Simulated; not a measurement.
# Where Se_C puts its levels in the gap of MgAl2C2 (P-3m1)

Aim: at which Fermi levels does Se_C in MgAl2C2 (P-3m1) change its charge? The model is a cell of 90 host atoms with 1 C taken out and 1 Se put in.

Program: an electronic-structure code. Level of theory: place-levels on PBEsol runs: charge-transition levels and formation energies with image-charge correction and potential alignment at the atomic sites. Results are calculated unless marked as measured.

## Step 1: Set-up

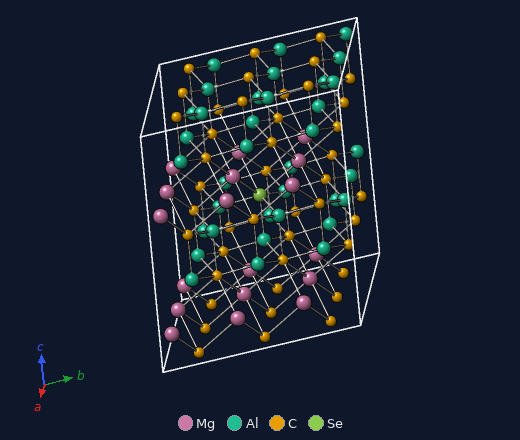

The cell as given, slightly off an axis (magnesium pink, aluminium teal, carbon orange, selenium green). Some periodic images of atoms are drawn too.

The cell holds 90 atoms: 18 Mg, 36 Al, 35 C and 1 Se. Its edges and angles: a = 10.127 Å, b = 10.127 Å, c = 11.549 Å, α = 90.0°, β = 90.0°, γ = 120.0°. It derives from MgAl2C2 (space group P-3m1). Nearest the centre at fractional (0.556, 0.444, 0.365): Se45 at 0.00 Å, Al33 at 2.00 Å, Al73 at 2.00 Å, Al43 at 2.00 Å, Al42 at 2.20 Å, Mg76 at 2.49 Å, Mg46 at 2.49 Å, Mg86 at 2.49 Å.

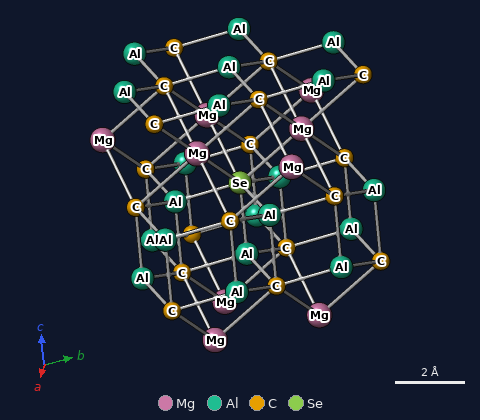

The atoms within 5 Å of the centre.

The host's dielectric constants go in as inputs: (7.69, 7.69, 8.95) for the electrons alone, (16.28, 16.28, 31.77) with the ions, computed on the host (DFPT, PBEsol).

The cell's shortest repeat is 10.1 Å.

## Step 2: Charge states

Levels follow from differences of total energies between charge states, each relaxed by itself.

Each atom starts 0.08 Å or so off its site in a random direction: a symmetric start keeps its symmetry, and would miss off-centre moves and Jahn–Teller distortions. Forces are taken at one point at (¼, ¼, ¼). The cell holds 1 electron fewer than the neutral one, with a uniform background that keeps it neutral on the whole. The electron count is odd, so at least one spin is unpaired; this run locks the moment at 1 μB.

One of the inputs; charge, spin and start change from state to state.

Input file qp1_M1.relax/input.yaml:

```yaml
crystal:
  lattice:
    - [10.1268094, 0.0, 0.0]
    - [-5.0634047, 8.7700742, 0.0]
    - [0.0, 0.0, 11.54914966]
  atoms:
    - { symbol: Mg, position: [0.0, 0.0, 0.0] }
    - { symbol: Al, position: [0.22222222, 0.11111111, 0.17500095] }
[... 2 atom lines left out ...]
    - { symbol: C, position: [0.22222222, 0.11111111, 0.36534041] }
[... 9 atom lines left out ...]
    - { symbol: C, position: [0.22222222, 0.44444444, 0.36534041] }
[... 17 atom lines left out ...]
    - { symbol: Al, position: [0.44444444, 0.22222222, 0.32499905] }
    - { symbol: C, position: [0.44444444, 0.22222222, 0.13465959] }
    - { symbol: C, position: [0.55555556, 0.11111111, 0.36534041] }
[... 3 atom lines left out ...]
    - { symbol: C, position: [0.44444444, 0.22222222, 0.63465959] }
[... 2 atom lines left out ...]
    - { symbol: Al, position: [0.55555556, 0.44444444, 0.17500095] }
    - { symbol: Al, position: [0.44444444, 0.55555556, 0.32499905] }
    - { symbol: C, position: [0.44444444, 0.55555556, 0.13465959] }
    - { symbol: Se, position: [0.55555556, 0.44444444, 0.36534041] }
    - { symbol: Mg, position: [0.33333333, 0.33333333, 0.5] }
    - { symbol: Al, position: [0.55555556, 0.44444444, 0.67500095] }
[... 7 atom lines left out ...]
    - { symbol: C, position: [0.55555556, 0.77777778, 0.36534041] }
[... 17 atom lines left out ...]
    - { symbol: Al, position: [0.77777778, 0.55555556, 0.32499905] }
    - { symbol: C, position: [0.77777778, 0.55555556, 0.13465959] }
    - { symbol: C, position: [0.88888889, 0.44444444, 0.36534041] }
    - { symbol: Mg, position: [0.66666667, 0.33333333, 0.5] }
[... 2 atom lines left out ...]
    - { symbol: C, position: [0.77777778, 0.55555556, 0.63465959] }
[... 5 atom lines left out ...]
    - { symbol: C, position: [0.88888889, 0.77777778, 0.36534041] }
    - { symbol: Mg, position: [0.66666667, 0.66666667, 0.5] }
[... 3 atom lines left out ...]
    - { symbol: C, position: [0.88888889, 0.77777778, 0.86534041] }
  host:
    repeats: [3, 3, 2]
    atoms:
      - { symbol: Mg, position: [0.0, 0.0, 0.0] }
      - { symbol: Al, position: [0.66666667, 0.33333333, 0.35000189] }
      - { symbol: Al, position: [0.33333333, 0.66666667, 0.64999811] }
      - { symbol: C, position: [0.33333333, 0.66666667, 0.26931918] }
      - { symbol: C, position: [0.66666667, 0.33333333, 0.73068082] }
total_charge: 1
basis:
  ecutwfc: 420
  xc_grid: 2
hamiltonian:
  xc: pbesol
kpoints:
  mp_grid: { grid: [1, 1, 1], shift: [0.25, 0.25, 0.25] }
magnetization:
  spin_polarized: true
  initial_magnetization: 1
  spin_locking: { lock_magnetization: hard }
scf:
  occupations: { method: fixed }
  max_iter: 60
output:
  forces: true
  charged_corrections:
    epsilon: [7.69, 7.69, 8.95]
    static_epsilon: [16.28, 16.28, 31.77]
    defect_position: [0.555556, 0.444444, 0.36496]
relax:
  f_tol: 0.02
  max_steps: 80
  random_displacement: { amplitude: 0.08, seed: 9561 }
checkpoint:
  write: "../qp1_M1.relax.run"
  compress: false
  write_wavefunctions: true
  write_every: 100000
```

Command:

```bash
$ dft run input.yaml --threads 4 --pin off --max-ram 6594MiB --backend cpu --events-out ev --progress --plain --runs-dir out
```

The run of this state that the levels use, under PBEsol:

Input file qp1_M1.point/input.yaml:

```yaml
crystal:
  checkpoint: "../qp1_M1.relax.run"
  host: checkpoint
total_charge: 1
basis:
  ecutwfc: 420
  xc_grid: 2
hamiltonian:
  xc: pbesol
kpoints:
  mp_grid: { grid: [1, 1, 1], shift: [0.25, 0.25, 0.25] }
magnetization:
  spin_polarized: true
  initial_magnetization: 1
  spin_locking: { lock_magnetization: hard }
scf:
  occupations: { method: fixed }
  max_iter: 60
output:
  forces: true
  eigenvalues: true
  charged_corrections:
    epsilon: [7.69, 7.69, 8.95]
    static_epsilon: [16.28, 16.28, 31.77]
    defect_position: [0.555556, 0.444444, 0.36496]
  eigenstates: { localisation: true }
  populations: true
  efg: {}
checkpoint:
  read: "../qp1_M1.relax.run"
  write: "../qp1_M1.point.run"
  compress: false
  write_wavefunctions: false
  write_every: 100000
```

Relaxations under PBEsol at one point at (¼, ¼, ¼); times on 4 threads of Arm Neoverse V2, shared host:

| charge | moment (μB) | occupations | outcome | steps | largest displacement against the far atoms (Å) | time |
| --- | --- | --- | --- | --- | --- | --- |
| 0 | 0 | fixed | converged | 8 | 0.33 | 1.7 min |
| +1 | 1 | fixed | converged | 8 | 0.32 | 3.5 min |
| +2 | 0 | fixed | converged | 9 | 0.30 | 1.8 min |

Single points under PBEsol at one point at (¼, ¼, ¼); times on 4 threads of Arm Neoverse V2, shared host:

| charge | moment (μB) | occupations | outcome | time |
| --- | --- | --- | --- | --- |
| 0 | 0 | fixed | converged | 15 s |
| +1 | 1 | fixed | converged | 36 s |
| +2 | 0 | fixed | converged | 16 s |

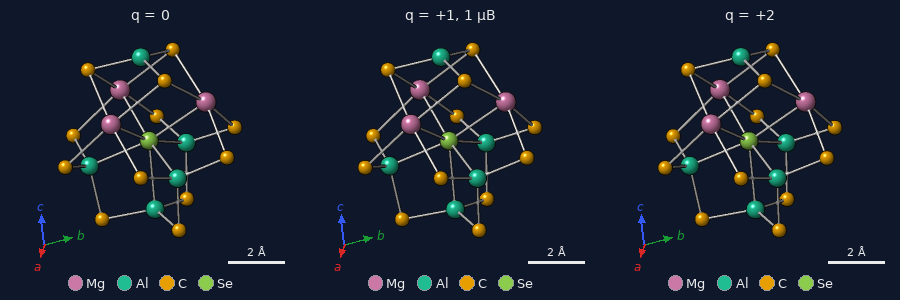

The structures near the centre after relaxation with PBEsol, by charge.

Distances (Å) from Se45 to the nearest atoms after relaxation with PBEsol:

| charge | moment (μB) | 1. | 2. | 3. | 4. | 5. | 6. |
| --- | --- | --- | --- | --- | --- | --- | --- |
| 0 | 0 | Al 2.39 | Al 2.41 | Al 2.41 | Mg 2.58 | Mg 2.59 | Mg 2.60 |
| +1 | 1 | Al 2.38 | Al 2.40 | Al 2.40 | Mg 2.59 | Mg 2.59 | Mg 2.59 |
| +2 | 0 | Al 2.38 | Al 2.38 | Al 2.38 | Mg 2.59 | Mg 2.59 | Mg 2.59 |

## Step 3: Levels against the band edges, PBEsol

A charged cell interacts with its images and the background, and its potential has another zero than the host's. place-levels removes the first by a point-charge model, screened by the static dielectric constant since the ions have relaxed around the charge, and the second by comparing potentials at atoms far from the defect.

The host is a run of the defect-free crystal in the same cutoffs, grids and k-points, so that basis and sampling errors cancel in part in the differences. The host is run in a cell of 5 atoms on a matching mesh. Its band edges are searched through the zone by a band path, so the gap is smaller than, or equal to, that on the mesh. Chemical potentials are energies per atom of C (diamond) and Se (trigonal (grey) selenium), run with the same functional and cutoff. Carbon is taken as diamond, which semilocal functionals can put about 0.1 eV an atom over graphite.

Input file levels.point.yaml:

```yaml
host:
  run: host.point.run
states: [q0.point.run, qp1_M1.point.run, qp2.point.run]
geometry_from:
  q0.point.run: q0.relax.run
  qp1_M1.point.run: qp1_M1.relax.run
  qp2.point.run: qp2.relax.run
  host.point.run: host.relax.run
chemical_potentials:
  C:
    energy: -246.667945
    dataset: <sha256 of the dataset>
  Se:
    energy: -5424.207155
    dataset: <sha256 of the dataset>
```

Command:

```bash
$ dft place-levels levels.point.yaml -- --threads 4 --pin off --max-ram 6594MiB
```

Numbers of over 12 decimals in the logs are rounded to 6 here.

The log of the run:

```text
[... repeated set-up lines and file paths are left out, and long positions are rounded to six places ...]
(+2/+1) 1.544 eV above the valence edge, 0.122 eV under the conduction edge
(+1/0) 1.705 eV above the valence edge (+1.746 eV without the band-filling correction), in the conduction band
formation energy of charge +2: -0.485 eV with the Fermi level at the valence edge
formation energy of charge +1: +1.059 eV with the Fermi level at the valence edge
formation energy of charge 0: +2.764 eV with the Fermi level at the valence edge
  edges by pbesol, gap 1.667 eV; the host is sampled to repeats of 15.36 Å
  the defect's cells are sampled to repeats of 15.36 Å, like sampling
  charge +2: -67385.7668 eV with its correction of +0.832 eV, at epsilon [16.28, 16.28, 31.77], aligned at sites: +0.2163 eV, mean over 42 atomic sites at or beyond 5.06 Å from the host's site at [0.5552, 0.4448, 0.3658] by the defect at [0.5556, 0.4444, [...]
  charge +1: -67375.6197 eV with its correction of +0.329 eV, at epsilon [16.28, 16.28, 31.77], aligned at sites: +0.2290 eV, mean over 42 atomic sites at or beyond 5.06 Å from the host's site at [0.5552, 0.4448, 0.3658] by the defect at [0.5556, 0.4444, [...]
  charge 0: +0.000 eV for its dipole among its images, +0.000 omitted
  of states[2] (qp2.point.run): how wide its charge is, is not read beside other atoms or cores, and a band state would take no correction. [...]
  of states[1] (qp1_M1.point.run): how wide its charge is, is not read beside other atoms or cores, and a band state would take no correction. [...]
  of states[0] (q0.point.run): a band-filling correction moves a carrier to the host's band edge, which changes its energy by -0.041 eV; its displacements don't fall off away from the defect: farther atoms stand 0.026 Å off the host's places. [...]
```

Run time: 0.2 s. Hardware: 4 threads of Arm Neoverse V2, shared host.

Levels between the charges placed, in eV above the valence top:

```csv
,gap (eV),(+2/+1),(+1/0)
PBEsol,1.67,1.54,1.70
```

Corrections by state:

```csv
charge,moment (μB),image terms and alignment (eV),band filling (eV),ε used,"over the lowest of its charge, as the program ranks them, band filling apart (eV)"
+2,0.0,0.832,-,"principal values (16.28, 16.28, 31.77)",0.000
+1,1.0,0.329,-,"principal values (16.28, 16.28, 31.77)",0.000
0,0.0,0.000,-0.041,-,0.000
```

From the program's caveats on the states, each cut to its opening words:

- charge +2, +1 (1 μB): how wide its charge is, is not read beside other atoms or cores, and a band state would take no correction
- charge +2: its displacements don't fall off away from the defect: farther atoms stand 0.037 Å off the host's places
- charge +1 (1 μB): its displacements don't fall off away from the defect: farther atoms stand 0.029 Å off the host's places
- charge 0: a band-filling correction moves a carrier to the host's band edge, which changes its energy by -0.041 eV
- charge 0: its displacements don't fall off away from the defect: farther atoms stand 0.026 Å off the host's places

Chemical potentials of the elements' reference phases, run alike. Formation energies (elemental references), with the Fermi level at the valence top and at the conduction bottom (gap 1.67 eV):

```
charge  at valence top (eV)  at conduction bottom (eV)  correction included (eV)
    +2                -0.49                       2.85                      0.83
    +1                 1.06                       2.73                      0.33
     0                 2.76                       2.76                     -0.04
```

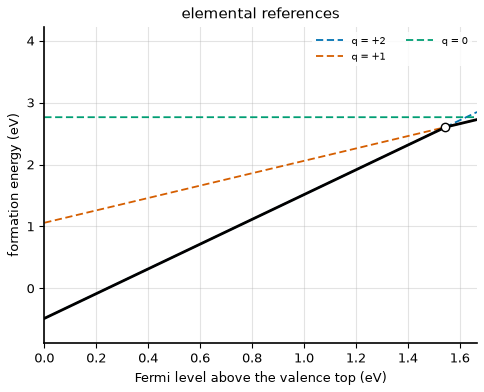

Formation energy against Fermi level; the thick line follows the lowest charge state and circles mark the transition levels.

Transition levels lie at 1.54 eV (+2/+1) above the valence top. The formation energy turns negative for some Fermi levels (elemental references), which would push the Fermi level away from there.

## Step 4: A changed set-up

The levels are placed again with one choice changed, to see how much they rest on it.

levels.try0.yaml is levels.point.yaml with these lines changed:

```diff
+epsilon: 500.0
+static_epsilon: 500.0
```

Command:

```bash
$ dft place-levels levels.try0.yaml -- --threads 4 --pin off --max-ram 6594MiB
```

The log of the run:

```text
(+2/+1) 1.705 eV above the valence edge (+1.734 eV without the band-filling correction), in the conduction band; not on the lower envelope
[...]
formation energy of charge +2: -0.738 eV with the Fermi level at the valence edge
formation energy of charge +1: +0.967 eV with the Fermi level at the valence edge
formation energy of charge 0: +2.645 eV with the Fermi level at the valence edge
  edges by pbesol, gap 1.667 eV; the host is sampled to repeats of 15.36 Å
[... the lines on each state left out ...]
```

Run time: 0.19 s. Hardware: 4 threads of Arm Neoverse V2, shared host.

The change: a very large dielectric constant, which removes the point-charge term and changes the alignment.

Levels in eV above the valence top; the changed ones are not the defect's:

|  | gap (eV) | (+2/+1) | (+1/0) |
| --- | --- | --- | --- |
| changed | 1.67 | 1.71 | 1.68 |
| as set up | 1.67 | 1.54 | 1.70 |

The largest shift is 0.16 eV, band-filling terms included.

## Step 5: Results

| Property | Result |
| --- | --- |
| gap of the host | 1.67 eV (PBEsol) |
| level (plus 2/plus 1) | 1.54 eV above the valence top |
| level (plus 1/0) | 1.70 eV above the valence top, past the conduction bottom (1.75 eV above the valence top without the band-filling term) |
| lowest of the charges placed, just above the valence top (0.02 eV) | +2 |
| lowest of the charges placed, just below the conduction bottom (0.02 eV) | +1 |
| lowest formation energy at mid-gap of the charges run, elemental references | 1.18 eV |

What this shows: Of the charges placed (0, +1 and +2), the lowest changes at 1.54 eV (+2/+1) above the valence top, in a gap of 1.67 eV. (+2/+1) lies nearer to a band edge than the share of the finite-size correction in it (0.50 eV), and that correction holds for a localised charge alone. (+2/+1) lies 0.12 eV from a band edge, less than the doubt on such levels. Charges above +2 and below 0 were not placed, so these runs say nothing of levels that involve them. States placed: +2 at 0 μB; +1 at 1 μB; 0 at 0 μB. Other spin states or structures, where not listed, weren't placed. The program finds carriers beyond a band edge of the host and adds a band-filling term at charge 0 (-0.04 eV); steps to such a charge show no bound level, and a defect level inside a band would be read the same way. Se is taken at its element; compounds, which aren't counted here, bound the chemical potentials and would shift these formation energies. Limits: one k-point off the zone centre stands for the whole zone; PBEsol makes the gap too small and tends to spread out bound carriers.

[Logs are printed without paths, hosts, clocks, repeated set-up lines and the standing remarks that a program may print on its own settings, such as how far it seeks lower states.]

[Hosts, paths, dates, database ids (printed as entryN), source tags and the programs' standing remarks are cut or masked in the printed files.]

[Where a table of states has a column of steps, it counts the stored structures, which are thinned; the runs took as many ionic steps or more.]

[A defect's name tells the site on which it was built; relaxed atoms can leave that site.]

[For some hosts the program warned that the k-mesh of the response run may be too coarse for force constants and the static dielectric constant; such warnings are not shown here.]
